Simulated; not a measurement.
Single-point calculation of PtTe

System: PtTe (4 atoms in the cell).
Method: DFT PBE, scalar-relativistic, plane waves, PAW, spin-polarised.

The structure derives from an entry of the Crystallography Open Database. Figures and captions count atoms from 1; the log counts them from 0 in places.

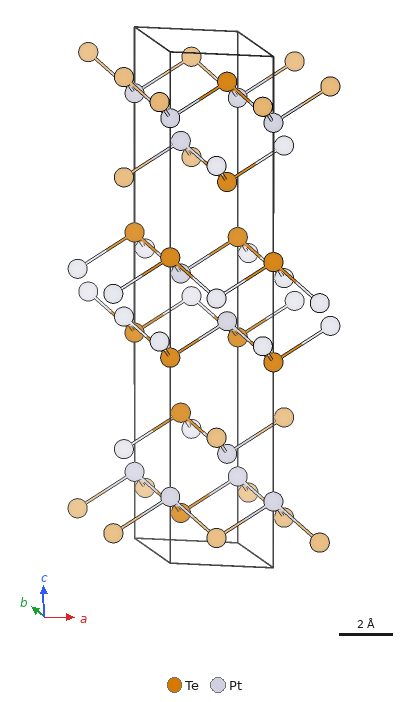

*The input geometry (ball-and-stick view of the cell 3 times as large as that of the calculation, set on its symmetry axes, seen slightly off an axis; neighbours outside the cell are drawn fainter). An atom can appear more than once, as a periodic image.*

The input
```yaml
crystal:
  lattice:
    - [1.9815662821, 1.1440578265, 6.6610310501]
    - [-1.9815662821, 1.1440578265, 6.6610310501]
    - [0.0, -2.2881156529, 6.6610310501]
  atoms:
    - { symbol: Te, position: [0.598, 0.598, 0.598] }
    - { symbol: Te, position: [0.402, 0.402, 0.402] }
    - { symbol: Pt, position: [0.8703333333, 0.8703333333, 0.8703333333], spin: 2.0 }
    - { symbol: Pt, position: [0.1296666667, 0.1296666667, 0.1296666667], spin: 2.0 }
basis:
  ecutwfc: 420
  ecutrho_ratio: 4
kpoints:
  mp_grid: { grid: [10, 10, 10] }
hamiltonian:
  xc: pbe
scf:
  occupations: { method: gaussian, width: 0.05 }
output:
  forces: true
  stress: true
  eigenvalues: true
  populations: true
magnetization:
  spin_polarized: true
```

Machine: 4 threads of Arm Neoverse V2, 24 GiB of memory available, shared host.

Run as:
```bash
dft run input.yaml --threads 4 --pin off --max-ram 9216MiB --backend cpu --events-out ev --progress --plain --runs-dir out
```

What the program printed
```
basis.fft_grid_basis auto: the FFT boxes are laid along the combinations [[1, 0, -1], [0, 1, -1], [0, 0, 1]] of the cell's own vectors, 3.963, 3.963 and 7.043 Å long. The dense box has 27×27×48 points. Along the cell's own vectors, as sized, it would have 48×48×48, 3.16 times as many. Of the 12 symmetry operations that the crystal satisfies within crystal.symmetry.tolerance (time reversal apart; of a slab, those that keep its plane) the dense box along the cell's own vectors carries 12, and the one as laid loses 8 of those. basis.fft_grid_basis: typed keeps the cell's own vectors: state it where this run's energies or levels are differenced outside the engine with another run's, or held beside a run that keeps those vectors.
Engine: dft, aarch64-unknown-linux-gnu
Pseudopotentials: kind: paw
Pseudopotential: Te, paw, valence charge 16, recommended cutoff 420 eV (normal), Te.paw
Pseudopotential: Pt, paw, valence charge 18, recommended cutoff 420 eV (normal), Pt.paw
Functional definition: PBE
  parameter kappa = 0.804
  parameter beta = 0.06672455060314922
  exchange = pbe_x(kappa = kappa, mu = beta*pi^2/3)
  correlation = pbe_c(beta = beta)
Crystal: 4 atoms, lattice volume = 90.604 Å³
Basis set: ecut = 420 eV, 1775 PW (Γ), FFT grids on a1−a3, a2−a3, a3, exchange–correlation on 54×54×96 points (8 copies of the dense FFT grid, shifted against one another)
Bands: 44, of which v1, the nominal top of the filled ones, is band 34 counted from 1 (33 counted from 0)
Symmetry: 12 space group operations
Space group: R-3m (ITA 166), of the structure as read, at distance tolerance 4.5e-5 Å
Magnetic group: BNS 166.97 (UNI 1327), of the structure as read, at distance tolerance 4.5e-5 Å
k-points: 116 of 1000
Non-local potential: Te, projectors of the file, l = 0: 2, l = 1: 2, l = 2: 2, l = 3: 2
Non-local potential: Pt, projectors of the file, l = 0: 3, l = 1: 2, l = 2: 2, l = 3: 1
PAW form: soft (Blöchl's): semilocal exchange-correlation on the pseudo side does not see the compensation charge
PAW one-centre angular grid: Te, 590 points (default); XC on 64 Gauss nodes
PAW one-centre angular grid: Pt, 590 points (default); XC on 64 Gauss nodes
Initial density: superposition of atomic densities (chi_scale 0.1, normalization cell)
Starting moments: Σ|m| = 4 μB on 2 of 4 sites
Initial wavefunctions: pseudopotential atomic-orbital guess
Functional: x = pbe(κ = 0.804, μ = 0.2195149727645171), c = pbe(β = 0.06672455060314922)
iter 1 solved again at ethr=2.26e-3 eV; its pass at ethr=3.10e-3 eV (dr2=1.54e0 eV) is discarded
SCF iter   1: F=—  HF=-39007.050487 eV  |F-HF|=—  |Δ(HF+E_count)|=         —  Δρ=5.22e-2 (↑5.22e-2 ↓3.61e-2)  dr2=1.55e0  dr2_m=1.16e0  M=0.352 μB ∫|m|=0.400 μB  β_m=0.30  ethr=2.26e-3  ⟨swp⟩=1.4  Hψ=54986  notcnv=0
Mixer restart at iter 1: flushing history
preconditioner: auto → Kerker (q_TF=auto, 2.601 Å⁻¹)  [metal: Δε(μ)=0.028 eV  Ē_g=10.277 eV  σ=0.050 eV  W_gap=0.29  n_scr=28 (ndim 8)  ℏωp=22.1 eV  f_vac=0.010  D(μ)=1.55/eV (n_scr^D=2)]
spin=Collinear: Kerker preconditioning applied to the charge; magnetization (m = ρ↑ − ρ↓) channel mixes plain (no charge-response kernel on spin).
SCF iter   2: F=—  HF=-39007.093956 eV  |F-HF|=—  |Δ(HF+E_count)|=   4.35e-2  Δρ=3.63e-2 (↑3.63e-2 ↓2.71e-2)  dr2=7.88e-1  dr2_m=5.88e-1  M=0.265 μB ∫|m|=0.303 μB  β_m=0.65  ethr=2.26e-3  ⟨swp⟩=2.0  Hψ=12362  notcnv=0
SCF iter   3: F=—  HF=-39007.240390 eV  |F-HF|=—  |Δ(HF+E_count)|=   1.46e-1  Δρ=3.83e-3 (↑2.98e-3 ↓3.83e-3)  dr2=9.24e-2  dr2_m=2.09e-3  M=0.024 μB ∫|m|=0.050 μB  β_m=0.82  ethr=1.16e-3  ⟨swp⟩=2.8  Hψ=19212  notcnv=0  defer=184
SCF iter   4: F=—  HF=-39007.229657 eV  |F-HF|=—  |Δ(HF+E_count)|=   1.07e-2  Δρ=1.68e-3 (↑1.41e-3 ↓1.68e-3)  dr2=1.35e-2  dr2_m=3.20e-5  M=-0.001 μB ∫|m|=0.006 μB  β_m=0.91  ethr=1.36e-4  ⟨swp⟩=2.3  Hψ=14906  notcnv=0  defer=904
SCF iter   5: F=—  HF=-39007.228791 eV  |F-HF|=—  |Δ(HF+E_count)|=   8.65e-4  Δρ=4.55e-4 (↑4.55e-4 ↓3.86e-4)  dr2=2.79e-3  dr2_m=1.28e-5  M=-0.001 μB ∫|m|=0.001 μB  β_m=0.96  ethr=1.98e-5  ⟨swp⟩=2.0  Hψ=17608  notcnv=0  defer=904
SCF iter   6: F=—  HF=-39007.228462 eV  |F-HF|=—  |Δ(HF+E_count)|=   3.29e-4  Δρ=1.52e-4 (↑1.51e-4 ↓1.52e-4)  dr2=3.28e-4  dr2_m=8.03e-7  M=-0.000 μB ∫|m|=0.001 μB  β_m=0.98  ethr=4.10e-6  ⟨swp⟩=1.5  Hψ=10344  notcnv=0  defer=904
SCF iter   7: F=—  HF=-39007.228454 eV  |F-HF|=—  |Δ(HF+E_count)|=   8.87e-6  Δρ=4.64e-5 (↑4.64e-5 ↓4.64e-5)  dr2=1.49e-5  dr2_m=7.26e-9  M=0.000 μB ∫|m|=0.000 μB  β_m=0.99  ethr=4.83e-7  ⟨swp⟩=2.0  Hψ=13154  notcnv=0  defer=904
SCF iter   8: F=—  HF=-39007.228454 eV  |F-HF|=—  |Δ(HF+E_count)|=   2.19e-7  Δρ=1.57e-5 (↑1.47e-5 ↓1.57e-5)  dr2=1.38e-6  dr2_m=3.64e-9  M=0.000 μB ∫|m|=0.000 μB  β_m=0.99  ethr=2.18e-8  ⟨swp⟩=2.3  Hψ=14711  notcnv=0  defer=904
SCF iter   9: F=—  HF=-39007.228454 eV  |F-HF|=—  |Δ(HF+E_count)|=   4.82e-7  Δρ=7.11e-6 (↑6.91e-6 ↓7.11e-6)  dr2=3.23e-7  dr2_m=1.66e-10  M=0.000 μB ∫|m|=0.000 μB  β_m=1.00  ethr=2.03e-9  ⟨swp⟩=2.0  Hψ=16054  notcnv=0  defer=904
SCF iter  10: F=—  HF=-39007.228454 eV  |F-HF|=—  |Δ(HF+E_count)|=   1.93e-7  Δρ=2.88e-6 (↑2.87e-6 ↓2.88e-6)  dr2=4.63e-8  dr2_m=1.71e-11  M=-0.000 μB ∫|m|=0.000 μB  β_m=1.00  ethr=4.76e-10  ⟨swp⟩=2.1  Hψ=14300  notcnv=0  defer=904
SCF iter  11: F=-39007.228455 eV  HF=-39007.228455 eV  |F-HF|=2.55e-10  |Δ(HF+E_count)|=   3.48e-8  Δρ=8.69e-7 (↑8.49e-7 ↓8.69e-7)  dr2=3.33e-9  dr2_m=4.71e-12  M=-0.000 μB ∫|m|=0.000 μB  ethr=6.80e-11  ⟨swp⟩=7.9  Hψ=44046  notcnv=0
SCF 1 converged in 11 iterations: F = -39007.228455 eV  dr2 = 3.33e-9
  greatest PAW one-centre occupation: 1.000 electrons in one spin orbital (limit 2), on the Pt atom at site 3 (counted from 0), in its partial waves of l = 0
```

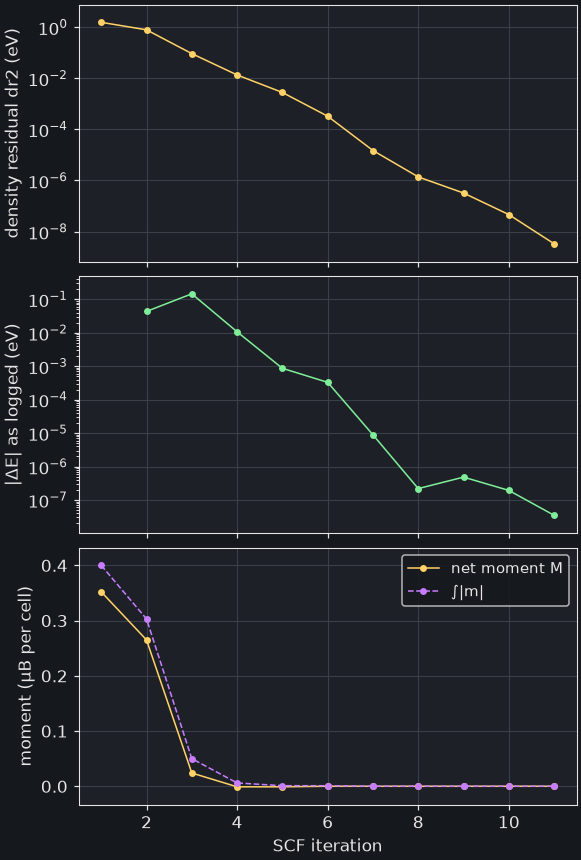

*Convergence of the self-consistent field: density residual dr2, size of the energy change and magnetic moment against the SCF iteration.*

The residual falls at every step. The net moment goes from 0.4 to 0.0 μB per cell, and ∫|m| falls to zero.

```
WARN: the starting moments were not kept: the SCF closed with an absolute magnetisation of 3.2e-6 μB, where they sum to 4 μB in size (2 sites). That is at most 0.1 of that sum. Measured as dr2_m measures the in/out step, that magnetisation stands 7.2e-13 eV from none, at or under the dr2_threshold of 1.0e-7 eV: it is no larger than a step whose dr2_m would equal this threshold. The system may hold no moment; this SCF shows only that its start led to no more than that. To try another start: raise the starting moments (crystal.atoms[].spin, magnetization.per_species, magnetization.initial_magnetization, or on a non-collinear deck that types none of these the spinor_matrix: blocks that start its atoms; where the total moment is fixed, keep their sum and leave initial_magnetization as it is; typed ones take the place of any that the run laid by itself, positive ones on a crystal's lanthanoids without a Hubbard term where scf.initial_density.shell_occupations: [] is typed) or, if the notice of its spin-set hold's release reads "site moments contracting" or "site moments show no strong build", lengthen the hold (scf.mixing.spin_hold: { on: { confirm: 4 } }). Each may lead to a state that holds a moment. A second SCF, from the converged charge density, with the starting moments and any scf.initial_density.shell_occupations laid on it anew, would have followed, and was not run: the deck does not ask for one (magnetization.retry_lost_moments is false, the default). To let it run, set magnetization.retry_lost_moments: true and run the deck again, where that key's refused combinations let it; where memory then withholds it, that run's warning says so.
SCF converged after 11 iterations
Magnetization: -0.0000 μB (34.0000 up, 34.0000 down)
Absolute magnetization: 0.0000 μB (∫|ρ↑−ρ↓|, with the PAW one-centre terms)
Spin contamination: 0.0000 ħ² per cell (⟨S²⟩ above its minimum at these occupations)
Per-site moments (μB) at R_I (Å): [(-3.105749872173736e-8, 1.06943024717223), (-3.1057498668864634e-8, 1.0694302471722297), (3.9776310983108854e-7, 1.06943024717223), (3.977631098831019e-7, 1.0694302471722297)]
Free energy (F): -39007.228455 eV
Harris-Foulkes:  -39007.228455 eV  (|F-HF|=2.55e-10)
Internal energy: -39007.226455 eV  (E = F + TS)
E sigma→0 (E₀):  -39007.227455 eV
Entropy (-TS):   -0.001999 eV (-0.500 meV/atom)
Fermi energy:    14.601502 eV
--- Per-component energies (eV) ---
  E_band       = -924.588874
  E_kinetic    = 1641.880064
  E_local      = -6983.972545  (includes V_loc(G=0)·N_el)
  E_nonlocal   = -221.452795
  E_hartree    = 3397.802214
  E_xc         = -774.333531
  E_vxc        = -816.955049  (∫ρ·V_xc dr)
  E_paw        = -28234.238044  (= ΣΔE_a)
  E_vpaw       = -1339.691662  (= ΣTr[D̂ρ^β])
  E_aug_tail   = -0.000030  (compensation charges beyond the density's cutoff)
  E_ewald      = -7832.911790
  E_smearing   = -0.001999  (= −TS)
  E_closure    = 0.000000  (closes the sum)
  Σ components = -39007.228455   (vs F -39007.228455, Δ=0.00e0)
--- Forces (eV/Å), atoms counted from 1 ---
  atom   1  Te    -0.00000000     0.00000000     0.36303600
  atom   2  Te     0.00000000    -0.00000000    -0.36303600
  atom   3  Pt     0.00000000    -0.00000000    -0.11817659
  atom   4  Pt     0.00000000     0.00000000     0.11817659
  max |Σ_I F_I| component: 1.39e-17 eV/Å
--- Stress (GPa, compression-positive) ---
        5.288717       0.000000      -0.000000
        0.000000       5.288717      -0.000000
        0.000000      -0.000000       4.510604
  P = ⅓ Tr σ = 5.0293 GPa (50.293 kbar)
--- Band table (eV; the first three rows and the last of 232) ---
  k-point 0 ↑: bands = ["-83.8211", "-83.7997", "-38.1765", "-38.1765", "-38.0471", "-38.0471", "-38.0000", "-37.8984", "-22.7822", "-22.7822", "-22.7790", "-22.7790", "-22.7534", "-22.7534", "-22.7503", "-22.7503", "-22.7425", "-22.7407", "1.2579", "2.8085", "7.7884", "9.0908", "9.0908", "9.7621", "9.7621", "10.1999", "11.5406", "11.5406", "12.5981", "12.5981", "12.8422", "15.2843", "15.2843", "15.4485", "15.8979", "17.4605", "17.4605", "19.2438", "20.6906", "20.9907", "20.9907", "22.5511", "22.7259", "22.7259"]
  k-point 1 ↑: bands = ["-83.8206", "-83.8001", "-38.1781", "-38.1766", "-38.0583", "-38.0457", "-37.9891", "-37.8986", "-22.7822", "-22.7819", "-22.7792", "-22.7787", "-22.7536", "-22.7534", "-22.7504", "-22.7500", "-22.7423", "-22.7404", "1.3615", "2.8441", "7.8960", "9.1116", "9.1480", "9.6187", "9.8937", "10.2448", "11.2568", "11.3828", "12.5855", "12.6194", "12.9046", "14.2792", "15.2246", "15.7967", "16.4923", "16.7230", "17.1801", "19.7052", "20.4117", "20.9063", "21.2695", "21.8222", "23.0446", "23.0914"]
  k-point 2 ↑: bands = ["-83.8193", "-83.8015", "-38.1820", "-38.1765", "-38.0784", "-38.0422", "-37.9697", "-37.8997", "-22.7823", "-22.7812", "-22.7795", "-22.7778", "-22.7541", "-22.7535", "-22.7507", "-22.7494", "-22.7418", "-22.7397", "1.6514", "2.9479", "8.1386", "8.9953", "9.1933", "9.5520", "10.2545", "10.2695", "11.0398", "11.0519", "12.4768", "12.5521", "12.8450", "13.3092", "14.7964", "15.0687", "15.9947", "16.5687", "17.5596", "19.4887", "20.2570", "21.0377", "21.8961", "22.0863", "22.5683", "23.8407"]
  k-point 115 ↓: bands = ["-83.8211", "-83.7997", "-38.1765", "-38.1765", "-38.0471", "-38.0471", "-38.0000", "-37.8984", "-22.7822", "-22.7822", "-22.7790", "-22.7790", "-22.7539", "-22.7539", "-22.7498", "-22.7498", "-22.7432", "-22.7400", "1.8345", "1.9491", "9.1173", "9.1181", "9.1181", "9.7007", "9.7007", "9.7579", "11.5553", "11.5553", "12.6148", "12.6148", "12.8927", "12.9801", "15.8508", "15.8508", "16.5562", "16.5562", "18.1289", "19.1969", "19.4094", "21.4157", "21.4157", "22.9846", "22.9846", "23.8302"]
--- Löwdin populations: 4 sites ---
  site symbol       q [e]    m [muB]
     0     Te     15.8936    -0.0000
     1     Te     15.8936    -0.0000
     2     Pt     17.8952    -0.0000
     3     Pt     17.8952    -0.0000
  spilling = 0.006212 (of n_electrons = 68.000000)
```

File populations.tsv
```
# site	symbol	l	j	q_up	q_dn
# orbitals = lowdin
# n_electrons = 68.000000
# spilling = 0.006212
0	Te	0_5S	-	0.934843	0.934843
0	Te	1_5P	-	2.012590	2.012590
0	Te	2_4D	-	4.999379	4.999379
1	Te	0_5S	-	0.934843	0.934843
1	Te	1_5P	-	2.012590	2.012590
1	Te	2_4D	-	4.999379	4.999379
2	Pt	0_5S	-	0.991404	0.991404
2	Pt	0_6S	-	0.452060	0.452061
2	Pt	1_5P	-	2.997602	2.997602
2	Pt	2_5D	-	4.506519	4.506519
3	Pt	0_5S	-	0.991404	0.991404
3	Pt	0_6S	-	0.452060	0.452061
3	Pt	1_5P	-	2.997602	2.997602
3	Pt	2_5D	-	4.506519	4.506519
```

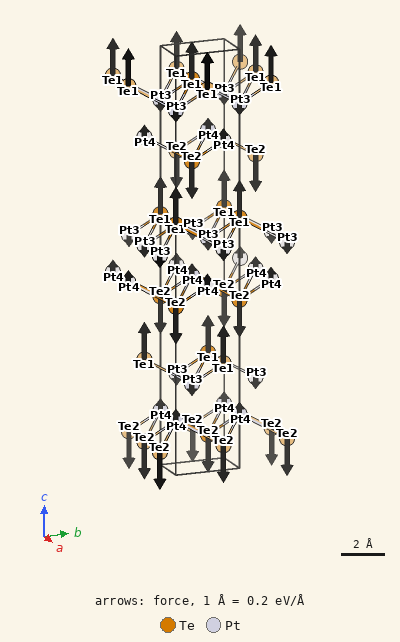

*Forces on the atoms as black arrows (ball-and-stick view of the cell 3 times as large as that of the calculation, set on its symmetry axes, seen slightly off an axis; neighbours outside the cell are drawn fainter; atoms are numbered from 1 in the order of the input).*

The largest act on Te1, Te2 (0.36 eV/Å); Pt3, Pt4 (0.12 eV/Å). The geometry is not a stationary point of this energy.

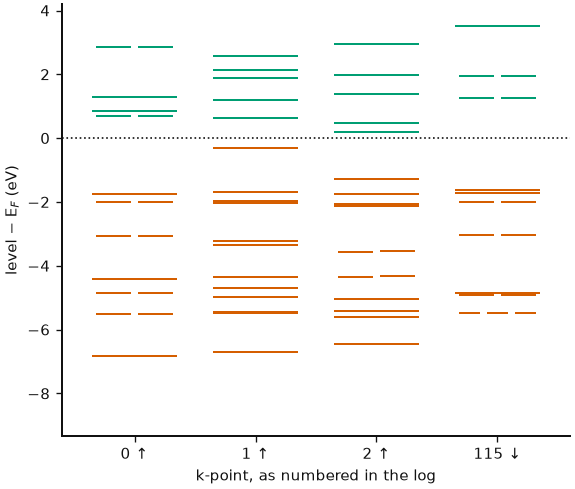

*Kohn–Sham levels near the Fermi level (dotted) at the few k-points that the log prints; levels within 0.02 eV of each other stand side by side.*

The system is metallic on the full mesh.

Summary

- outcome: converged
- space group (tolerance 0.01 Å): R-3m (166)
- electrons treated: 68
- free energy: −39007.2285 eV
- Fermi energy: 14.602 eV
- gap on the k-point mesh: none (metallic)
- net moment of the cell: 0.00 μB
- integrated absolute moment: 0.00 μB
- pressure: 5.03 GPa
- largest force (length of the vector): 0.363 eV/Å
- wall time: 16 s (CPU time 63 s)
- peak memory: 0.8 GiB

Remarks

The program warns: some starting moments were not kept. Spin–orbit coupling is left out, which matters for Pt. The cell is under a pressure of 5.0 GPa at this level, so it is not at its equilibrium volume.
